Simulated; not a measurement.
Geometry relaxation, with input and output: C5H5AlCl3N

- system: C5H5AlCl3N (Al(py)Cl3)
- method: RKS PBE-D4/def2-SVP

The geometry: GFN2-xTB start. Figures and captions count atoms from 1; the log counts them from 0 in places.

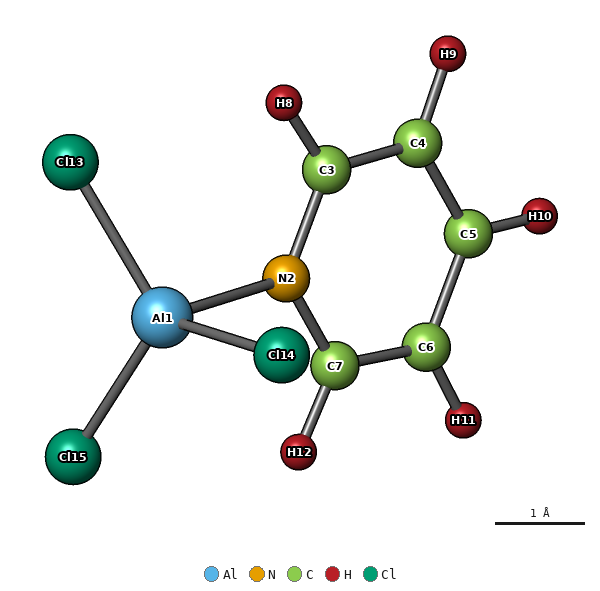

The starting structure (ball-and-stick view, seen at a tilt; atoms are numbered from 1 in the order of the input). Sticks mark near contacts.

Key numbers

| quantity | value |
| --- | --- |
| outcome | converged |
| total energy | −50882.6600 eV |
| mean-field energy | −50882.0615 eV |
| dispersion energy | −0.5985 eV |
| HOMO | −6.61 eV |
| LUMO | −3.46 eV |
| largest force (length of the vector) at the end | 0.029 eV/Å |
| dipole moment | 8.61 D |
| hardware | 2 CPU threads and a GPU, shared host |
| wall time | 11 s (CPU time 13 s) |
| peak memory | 0.84 GiB |

Input
```yaml
crystal:
  periodic: [false, false, false]
  atoms:
    - {symbol: Al, position_ang: [0.020390, -0.032870, -2.611360]}
    - {symbol: N, position_ang: [0.064260, -0.094040, -0.520910]}
    - {symbol: C, position_ang: [1.047770, 0.484790, 0.158250]}
    - {symbol: C, position_ang: [1.032580, 0.589910, 1.537490]}
    - {symbol: C, position_ang: [-0.049670, 0.073590, 2.234230]}
    - {symbol: C, position_ang: [-1.076620, -0.523210, 1.518150]}
    - {symbol: C, position_ang: [-0.979040, -0.583630, 0.140030]}
    - {symbol: H, position_ang: [1.864340, 0.870560, -0.435490]}
    - {symbol: H, position_ang: [1.851010, 1.067190, 2.052180]}
    - {symbol: H, position_ang: [-0.093010, 0.137240, 3.310900]}
    - {symbol: H, position_ang: [-1.939140, -0.934360, 2.017630]}
    - {symbol: H, position_ang: [-1.749470, -1.034830, -0.469640]}
    - {symbol: Cl, position_ang: [2.018030, 0.033170, -3.092250]}
    - {symbol: Cl, position_ang: [-1.044580, 1.724870, -2.772360]}
    - {symbol: Cl, position_ang: [-0.966830, -1.778380, -3.066830]}
basis:
  gaussian: {orbitals: def2-SVP}
hamiltonian: {xc: pbe, dispersion: d4}
scf: {lower_state_search: "off"}
output: {orbitals: {seedname: orbitals}}
relax: {f_tol: 0.03, max_steps: 70}
```

Launch command:
```bash
dft run in.yaml --threads 2 --pin off --events-out ev --progress --plain --max-ram 32768MiB --backend cuda --devices 0, --max-vram 18GiB
```

The program's output
```
Functional definition: PBE
  name "PBE"
  cite "Perdew, Burke & Ernzerhof, Phys. Rev. Lett. 77, 3865 (1996) doi:10.1103/PhysRevLett.77.3865"
  parent pbe
  parameter kappa = 0.804
  parameter beta = 0.06672455060314922
  exchange = pbe_x(kappa = kappa, mu = beta*pi^2/3)
  correlation = pbe_c(beta = beta)
these checks for a lower state are left out or cut short: stability, starts, cluster_reference, orbital_swaps, neighbouring_geometries, increment
2030 factors; their error is unknown
mean field evaluation 1: about -50873.5987 eV, gradient 5.5e1 eV
mean field evaluation 2: about -50868.3343 eV, gradient 7.3e1 eV
mean field evaluation 4: about -50881.8436 eV, gradient 5.2e0 eV
mean field evaluation 8: about -50881.8923 eV, gradient 2.1e-1 eV
mean field evaluation 16: about -50881.7639 eV, gradient 6.5e-4 eV
mean field -50881.76390397 eV, -1869.8703345727 hartree, gradient 9.9e-6 eV, S^2 0.000000; 0 other end points of the search recorded, 0 dependent functions left out
the calculation of the forces begins
reference -50881.76394846 eV, -1869.8703362077 hartree; 53, 53 occupied and 128, 128 virtual orbitals, 2030 factors
relax step   1: F+E_penalty+E_count = -50882.37353422 eV  Δ(F+E_penalty+E_count) = +0.000e0 eV  max|allowed force component| = 1.390e0 eV/Å  Δτ_max = 0.0000 Å  (19 SCF iters, accepted)
these checks for a lower state are left out or cut short: stability, starts, cluster_reference, orbital_swaps, neighbouring_geometries, increment
2030 factors; their error is unknown
mean field -50882.03857714 eV, -1869.8804286255 hartree, gradient 8.7e-7 eV, S^2 0.000000; 0 other end points of the search recorded, 0 dependent functions left out
the calculation of the forces begins
reference -50882.03862230 eV, -1869.8804302851 hartree; 53, 53 occupied and 128, 128 virtual orbitals, 2030 factors
relax step   2: F+E_penalty+E_count = -50882.63535853 eV  Δ(F+E_penalty+E_count) = -2.618e-1 eV  max|allowed force component| = 6.802e-1 eV/Å  Δτ_max = 0.1238 Å  (22 SCF iters, accepted)
these checks for a lower state are left out or cut short: stability, starts, cluster_reference, orbital_swaps, neighbouring_geometries, increment
2030 factors; their error is unknown
mean field evaluation 32: about -50882.1935 eV, gradient 1.5e-2 eV
mean field -50882.05723777 eV, -1869.8811143910 hartree, gradient 9.5e-7 eV, S^2 0.000000; 0 other end points of the search recorded, 0 dependent functions left out
the calculation of the forces begins
reference -50882.05728299 eV, -1869.8811160526 hartree; 53, 53 occupied and 128, 128 virtual orbitals, 2030 factors
relax step   3: F+E_penalty+E_count = -50882.65606232 eV  Δ(F+E_penalty+E_count) = -2.070e-2 eV  max|allowed force component| = 1.474e-1 eV/Å  Δτ_max = 0.0310 Å  (22 SCF iters, accepted)
these checks for a lower state are left out or cut short: stability, starts, cluster_reference, orbital_swaps, neighbouring_geometries, increment
2030 factors; their error is unknown
mean field -50882.05935859 eV, -1869.8811923295 hartree, gradient 2.2e-6 eV, S^2 0.000000; 0 other end points of the search recorded, 0 dependent functions left out
the calculation of the forces begins
reference -50882.05940379 eV, -1869.8811939906 hartree; 53, 53 occupied and 128, 128 virtual orbitals, 2030 factors
relax step   4: F+E_penalty+E_count = -50882.65825477 eV  Δ(F+E_penalty+E_count) = -2.192e-3 eV  max|allowed force component| = 4.848e-2 eV/Å  Δτ_max = 0.0356 Å  (21 SCF iters, accepted)
these checks for a lower state are left out or cut short: stability, starts, cluster_reference, orbital_swaps, neighbouring_geometries, increment
2030 factors; their error is unknown
mean field -50882.06074294 eV, -1869.8812432035 hartree, gradient 2.9e-6 eV, S^2 0.000000; 0 other end points of the search recorded, 0 dependent functions left out
the calculation of the forces begins
reference -50882.06078807 eV, -1869.8812448620 hartree; 53, 53 occupied and 128, 128 virtual orbitals, 2030 factors
relax step   5: F+E_penalty+E_count = -50882.65956815 eV  Δ(F+E_penalty+E_count) = -1.313e-3 eV  max|allowed force component| = 9.249e-2 eV/Å  Δτ_max = 0.0366 Å  (21 SCF iters, accepted)
these checks for a lower state are left out or cut short: stability, starts, cluster_reference, orbital_swaps, neighbouring_geometries, increment
2030 factors; their error is unknown
mean field -50882.06076084 eV, -1869.8812438613 hartree, gradient 9.0e-7 eV, S^2 0.000000; 0 other end points of the search recorded, 0 dependent functions left out
the calculation of the forces begins
reference -50882.06080593 eV, -1869.8812455183 hartree; 53, 53 occupied and 128, 128 virtual orbitals, 2030 factors
relax step   6: F+E_penalty+E_count = -50882.65983438 eV  Δ(F+E_penalty+E_count) = -2.662e-4 eV  max|allowed force component| = 6.012e-2 eV/Å  Δτ_max = 0.0201 Å  (22 SCF iters, accepted)
these checks for a lower state are left out or cut short: stability, starts, cluster_reference, orbital_swaps, neighbouring_geometries, increment
2030 factors; their error is unknown
mean field evaluation 64: about -50882.0615 eV, gradient 8.1e-7 eV
mean field -50882.06145547 eV, -1869.8812693885 hartree, gradient 8.7e-7 eV, S^2 0.000000; 0 other end points of the search recorded, 0 dependent functions left out
the calculation of the forces begins
reference -50882.06150054 eV, -1869.8812710450 hartree; 53, 53 occupied and 128, 128 virtual orbitals, 2030 factors
relax step   7: F+E_penalty+E_count = -50882.66000253 eV  Δ(F+E_penalty+E_count) = -1.682e-4 eV  max|allowed force component| = 2.382e-2 eV/Å  Δτ_max = 0.0244 Å  (22 SCF iters, accepted)
```

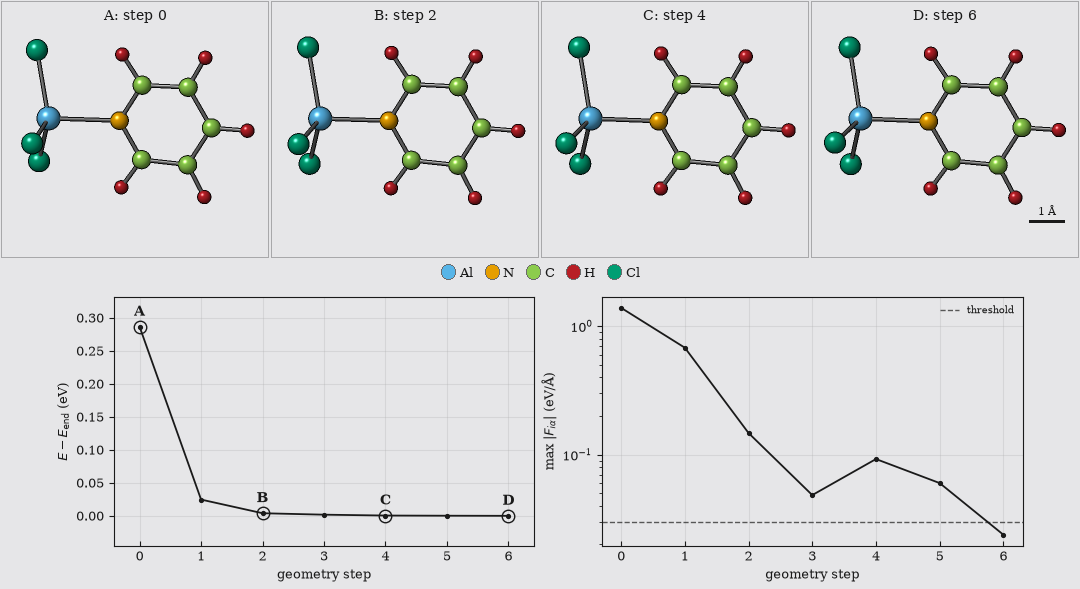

Frames of the relaxation (ball-and-stick view, seen at a tilt) above the curves, on which the letters mark them (the first geometry is step 0 here and step 1 in the log).

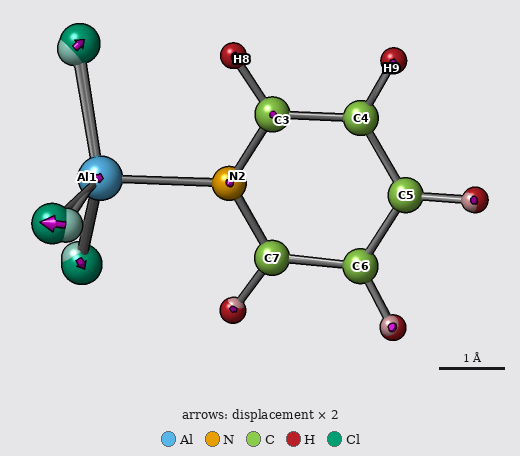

Start (faint) and end (solid) with the displacements as pink arrows, magnified 2 times (ball-and-stick view, seen at a tilt). The two geometries are laid on each other by the best rigid fit. Over 6 geometry steps the energy falls by 0.286 eV. The largest force component goes from 1.4 to 0.024 eV/Å. The atom that moves furthest after the best rigid fit is Cl14 (0.21 Å). By element the largest moves are Cl 0.21 Å, Al 0.07 Å, H 0.07 Å, N 0.06 Å, C 0.04 Å. Among the contacts that change: Al1–Cl13 2.056 → 2.140 Å, Al1–N2 2.092 → 2.012 Å, Al1–Cl14 2.061 → 2.132 Å, N2–C3 1.328 → 1.353 Å. Among the angles that change: N2–Al1–Cl14 96.5° → 102.9°. (Atoms are counted from 1 in the order of the input.)

```
Total energy: -50882.66004761 eV, -1869.9032672439 hartree
Atom 0 at     0.012428    -0.010796    -2.548669 Å, force     0.001679     0.006086    -0.006775 eV/Å
Atom 1 at     0.033918    -0.050365    -0.536709 Å, force    -0.002273     0.001875     0.021975 eV/Å
Atom 2 at     1.050510     0.524262     0.146813 Å, force    -0.011653    -0.010793    -0.023822 eV/Å
Atom 3 at     1.047690     0.595799     1.541856 Å, force    -0.002795     0.007711    -0.002138 eV/Å
Atom 4 at    -0.036638     0.053070     2.246508 Å, force     0.002281    -0.004280    -0.000433 eV/Å
Atom 5 at    -1.080720    -0.550765     1.530581 Å, force    -0.003465     0.003554    -0.002002 eV/Å
Atom 6 at    -1.010236    -0.587259     0.136141 Å, force     0.015790     0.004417    -0.017216 eV/Å
Atom 7 at     1.875341     0.913518    -0.470533 Å, force     0.013248     0.004671     0.007354 eV/Å
Atom 8 at     1.890973     1.070219     2.062473 Å, force     0.006070     0.003119     0.005172 eV/Å
Atom 9 at    -0.065777     0.096217     3.345786 Å, force     0.000542    -0.000276     0.001192 eV/Å
Atom 10 at    -1.945063    -0.996316     2.042245 Å, force    -0.003869    -0.002419     0.003289 eV/Å
Atom 11 at    -1.783077    -1.062354    -0.487990 Å, force    -0.013085    -0.010362     0.003759 eV/Å
Atom 12 at     2.099671     0.023714    -3.018517 Å, force    -0.004181    -0.002777     0.004352 eV/Å
Atom 13 at    -1.042582     1.791519    -2.976433 Å, force     0.000838    -0.000230     0.003216 eV/Å
Atom 14 at    -1.046419    -1.810463    -3.013534 Å, force     0.000872    -0.000294     0.002078 eV/Å
Dipole moment:     0.003726    -0.010677     1.791780 e Å
Checks for a lower state left out: stability, starts, cluster_reference, orbital_swaps, neighbouring_geometries, increment
```

Trajectory as extended XYZ (Å, eV, eV/Å), 7 frames, from step=1 to step=7
```
15
Properties=species:S:1:pos:R:3:forces:R:3 step=1 energy=-50882.37353
Al    0.0204   -0.0329   -2.6114   -0.0285   0.0713   1.3029
N     0.0643   -0.0940   -0.5209    0.0260  -0.0475  -1.3398
C     1.0478    0.4848    0.1583    0.5514   0.2631   0.1188
C     1.0326    0.5899    1.5375   -0.0044   0.0162   0.0747
C    -0.0497    0.0736    2.2342    0.0098  -0.0018  -0.0133
C    -1.0766   -0.5232    1.5182   -0.0221   0.0059   0.0723
C    -0.9790   -0.5836    0.1400   -0.5235  -0.3024   0.0996
H     1.8643    0.8706   -0.4355    0.6043   0.2451  -0.4003
H     1.8510    1.0672    2.0522    0.5964   0.3388   0.3220
H    -0.0930    0.1372    3.3109   -0.0322   0.0463   0.7579
H    -1.9391   -0.9344    2.0176   -0.6230  -0.3019   0.3109
H    -1.7495   -1.0348   -0.4696   -0.5347  -0.3607  -0.3837
Cl    2.0180    0.0332   -3.0922    1.3900   0.0826  -0.3352
Cl   -1.0446    1.7249   -2.7724   -0.6902   1.1199  -0.2608
Cl   -0.9668   -1.7784   -3.0668   -0.7193  -1.1748  -0.3260
15
Properties=species:S:1:pos:R:3:forces:R:3 step=2 energy=-50882.63536
Al    0.0099   -0.0088   -2.5871   -0.0127   0.0261   0.4471
N     0.0720   -0.1106   -0.5259   -0.0432   0.0621  -0.6802
C     1.0715    0.4725    0.1564    0.2844   0.1436   0.0931
C     1.0446    0.5933    1.5451   -0.0323  -0.0354   0.0267
C    -0.0545    0.0845    2.2447   -0.0001   0.0106  -0.0197
C    -1.0858   -0.5307    1.5272    0.0400   0.0072   0.0289
C    -0.9826   -0.6114    0.1398   -0.2706  -0.1570   0.0762
H     1.9115    0.8413   -0.4441    0.1202   0.0625  -0.1348
H     1.8745    1.0792    2.0656    0.1604   0.0793   0.0720
H    -0.1063    0.1651    3.3355   -0.0110   0.0187   0.1905
H    -1.9622   -0.9450    2.0332   -0.1563  -0.0880   0.0697
H    -1.7518   -1.0952   -0.4740   -0.1166  -0.0658  -0.1225
Cl    2.0819    0.0740   -3.0863    0.0428   0.0112  -0.0069
Cl   -1.0914    1.7982   -2.8605    0.0279  -0.0411  -0.0235
Cl   -1.0312   -1.8063   -3.0696   -0.0330  -0.0341  -0.0166
15
Properties=species:S:1:pos:R:3:forces:R:3 step=3 energy=-50882.65606
Al    0.0130   -0.0139   -2.5591   -0.0201   0.0307   0.1375
N     0.0603   -0.0922   -0.5369    0.0026  -0.0216  -0.1474
C     1.0735    0.4835    0.1466    0.0726   0.0739   0.0731
C     1.0516    0.5903    1.5403   -0.0421  -0.0063  -0.0036
C    -0.0523    0.0816    2.2412    0.0184  -0.0295  -0.0104
C    -1.0873   -0.5382    1.5245    0.0287   0.0253  -0.0018
C    -0.9938   -0.6098    0.1320   -0.0966  -0.0159   0.0618
H     1.9105    0.8623   -0.4622   -0.0250  -0.0266  -0.0192
H     1.8908    1.0708    2.0632   -0.0047  -0.0029  -0.0115
H    -0.1033    0.1627    3.3379    0.0052  -0.0086  -0.0085
H    -1.9639   -0.9626    2.0343    0.0064   0.0017  -0.0105
H    -1.7694   -1.0887   -0.4873    0.0330   0.0039  -0.0142
Cl    2.0909    0.0745   -3.0566   -0.0099  -0.0121  -0.0075
Cl   -1.0834    1.7906   -2.8690    0.0151  -0.0211  -0.0326
Cl   -1.0373   -1.8110   -3.0488    0.0163   0.0092  -0.0052
15
Properties=species:S:1:pos:R:3:forces:R:3 step=4 energy=-50882.65826
Al    0.0106   -0.0082   -2.5442   -0.0011   0.0000  -0.0485
N     0.0546   -0.0840   -0.5365   -0.0236   0.0349   0.0105
C     1.0686    0.4946    0.1470    0.0252  -0.0068   0.0397
C     1.0500    0.5935    1.5412   -0.0054  -0.0217  -0.0059
C    -0.0473    0.0726    2.2435   -0.0127   0.0239  -0.0086
C    -1.0883   -0.5373    1.5266    0.0202  -0.0059  -0.0049
C    -1.0012   -0.6015    0.1334   -0.0026  -0.0271   0.0353
H     1.9066    0.8663   -0.4650   -0.0313   0.0015  -0.0063
H     1.8917    1.0708    2.0637   -0.0159  -0.0079  -0.0121
H    -0.0917    0.1422    3.3417    0.0063  -0.0110  -0.0236
H    -1.9625   -0.9664    2.0372    0.0172   0.0069  -0.0111
H    -1.7719   -1.0863   -0.4875    0.0156   0.0256  -0.0050
Cl    2.0872    0.0627   -3.0524    0.0031   0.0055   0.0182
Cl   -1.0789    1.7908   -2.9044    0.0140  -0.0191   0.0053
Cl   -1.0277   -1.8098   -3.0442   -0.0088   0.0011   0.0169
15
Properties=species:S:1:pos:R:3:forces:R:3 step=5 energy=-50882.65957
Al    0.0125   -0.0103   -2.5483   -0.0015   0.0005  -0.0030
N     0.0428   -0.0671   -0.5373    0.0120  -0.0043   0.0524
C     1.0593    0.5070    0.1471    0.0167   0.0176  -0.0729
C     1.0488    0.5941    1.5407    0.0107   0.0012   0.0247
C    -0.0427    0.0649    2.2442   -0.0009  -0.0034   0.0164
C    -1.0844   -0.5437    1.5290    0.0001  -0.0041   0.0264
C    -1.0052   -0.5956    0.1363   -0.0362  -0.0147  -0.0925
H     1.8901    0.8877   -0.4693   -0.0153  -0.0042   0.0175
H     1.8921    1.0694    2.0616   -0.0092  -0.0037  -0.0047
H    -0.0792    0.1219    3.3426    0.0005  -0.0010   0.0025
H    -1.9535   -0.9810    2.0402    0.0037   0.0012   0.0001
H    -1.7780   -1.0748   -0.4875    0.0211   0.0152   0.0264
Cl    2.0955    0.0472   -3.0330   -0.0023  -0.0040   0.0055
Cl   -1.0606    1.7905   -2.9361   -0.0006   0.0035  -0.0056
Cl   -1.0373   -1.8103   -3.0302    0.0011   0.0003   0.0067
15
Properties=species:S:1:pos:R:3:forces:R:3 step=6 energy=-50882.65983
Al    0.0114   -0.0081   -2.5485    0.0048  -0.0062   0.0027
N     0.0387   -0.0596   -0.5384   -0.0005   0.0129   0.0601
C     1.0553    0.5151    0.1457   -0.0019  -0.0021  -0.0517
C     1.0485    0.5945    1.5400    0.0055   0.0041   0.0132
C    -0.0395    0.0587    2.2441   -0.0013  -0.0011   0.0093
C    -1.0827   -0.5472    1.5285   -0.0013  -0.0018   0.0140
C    -1.0078   -0.5916    0.1350   -0.0045  -0.0051  -0.0589
H     1.8832    0.8993   -0.4715   -0.0023   0.0016   0.0148
H     1.8918    1.0695    2.0607   -0.0023  -0.0010   0.0003
H    -0.0725    0.1092    3.3430    0.0009  -0.0015   0.0011
H    -1.9496   -0.9882    2.0400    0.0005  -0.0004   0.0020
H    -1.7803   -1.0690   -0.4892    0.0045   0.0046   0.0176
Cl    2.0979    0.0355   -3.0198   -0.0015   0.0007  -0.0091
Cl   -1.0538    1.7932   -2.9548    0.0035  -0.0033  -0.0046
Cl   -1.0404   -1.8112   -3.0149   -0.0042  -0.0014  -0.0109
15
Properties=species:S:1:pos:R:3:forces:R:3 step=7 energy=-50882.66000
Al    0.0124   -0.0108   -2.5487    0.0017   0.0061  -0.0068
N     0.0339   -0.0504   -0.5367   -0.0023   0.0019   0.0220
C     1.0505    0.5243    0.1468   -0.0117  -0.0108  -0.0238
C     1.0477    0.5958    1.5419   -0.0028   0.0077  -0.0021
C    -0.0366    0.0531    2.2465    0.0023  -0.0043  -0.0004
C    -1.0807   -0.5508    1.5306   -0.0035   0.0036  -0.0020
C    -1.0102   -0.5873    0.1361    0.0158   0.0044  -0.0172
H     1.8753    0.9135   -0.4705    0.0132   0.0047   0.0074
H     1.8910    1.0702    2.0625    0.0061   0.0031   0.0052
H    -0.0658    0.0962    3.3458    0.0005  -0.0003   0.0012
H    -1.9451   -0.9963    2.0422   -0.0039  -0.0024   0.0033
H    -1.7831   -1.0624   -0.4880   -0.0131  -0.0104   0.0038
Cl    2.0997    0.0237   -3.0185   -0.0042  -0.0028   0.0044
Cl   -1.0426    1.7915   -2.9764    0.0008  -0.0002   0.0032
Cl   -1.0464   -1.8105   -3.0135    0.0009  -0.0003   0.0021
```

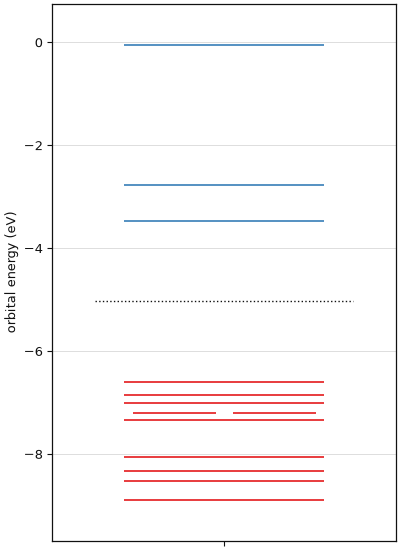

Orbital energies near the frontier; the dotted line parts filled from empty levels, and levels within 0.02 eV of each other stand side by side. Highest filled −6.61 eV, lowest empty −3.46 eV, 3.15 eV apart.

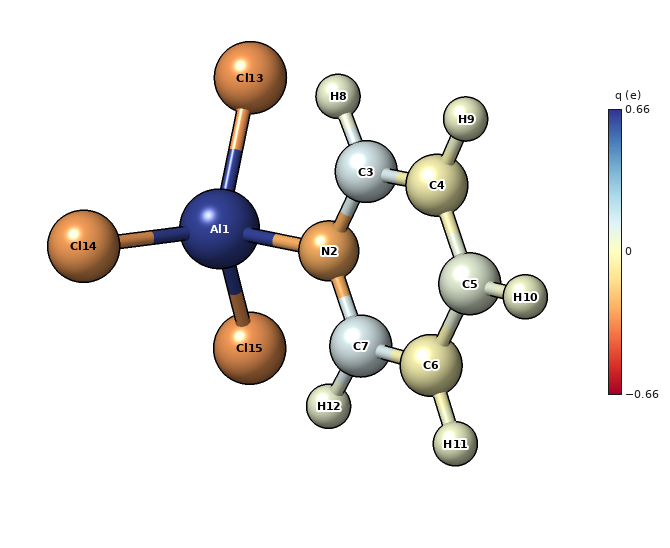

Mulliken charges, as the colour of each atom (ball-and-stick view, seen at a tilt; atoms are numbered from 1 in the order of the input; Mulliken charges depend strongly on the basis). By element: Al +0.63, N −0.25, C −0.03 to +0.13, H +0.04 to +0.06 and Cl −0.30 to −0.28 e.

Hardware: one NVIDIA H100 GPU, with 2 threads of AMD EPYC 7R13. The machine and GPU were shared with other jobs. The program was a development build.
